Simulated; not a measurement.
# Which band structure is which?

GaSe and InSe in single layers of one structure, both from a PBE calculation with spin–orbit coupling by the program. They differ in one element alone, Ga and In, which stand in one column of the periodic table. Each panel has its zero at its own valence-band top.

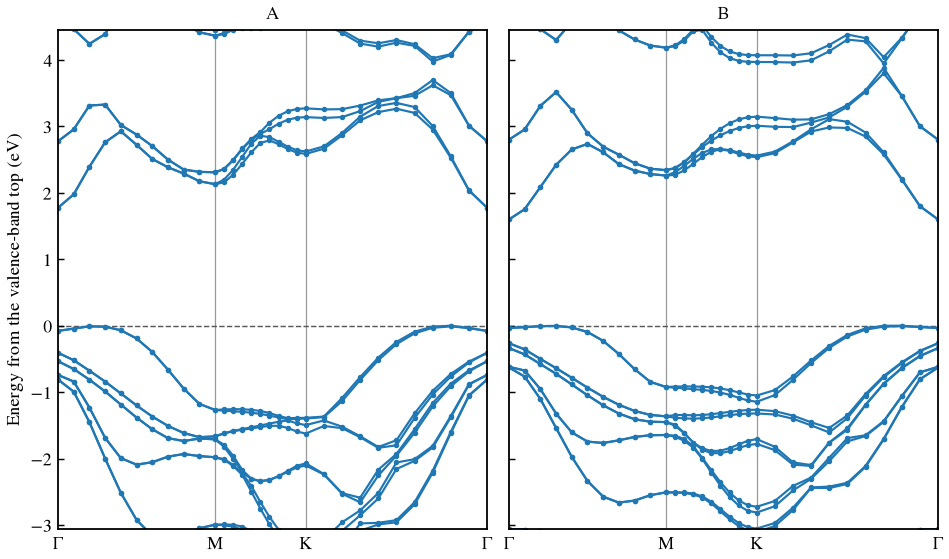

**Which panel shows which compound? The gap falls down the column in these runs.**

A is GaSe and B is InSe.

| compound | a (Å) | gap on the path (eV) | kind | valence top | conduction bottom |
| --- | --- | --- | --- | --- | --- |
| GaSe | 3.82 | 1.77 | indirect | between Γ and K (about 20 % of the way from Γ) | Γ |
| InSe | 4.03 | 1.60 | indirect | between Γ and K (about 20 % of the way from Γ) | Γ |

Both gaps are indirect on this path. Spin–orbit coupling is included.

Run times and hardware (SCF and bands, PBE, spin-orbit, 4 atoms, cutoff 420 eV), all on 1 × NVIDIA H100 80GB HBM3 (shared by up to 6 runs) with 3 threads of AMD EPYC 7R13 (Zen 3), shared host:

| formula | k-mesh | wall time |
| --- | --- | --- |
| GaSe | 9×9×1 | 16 s |
| InSe | 6×6×1 | 11 s |
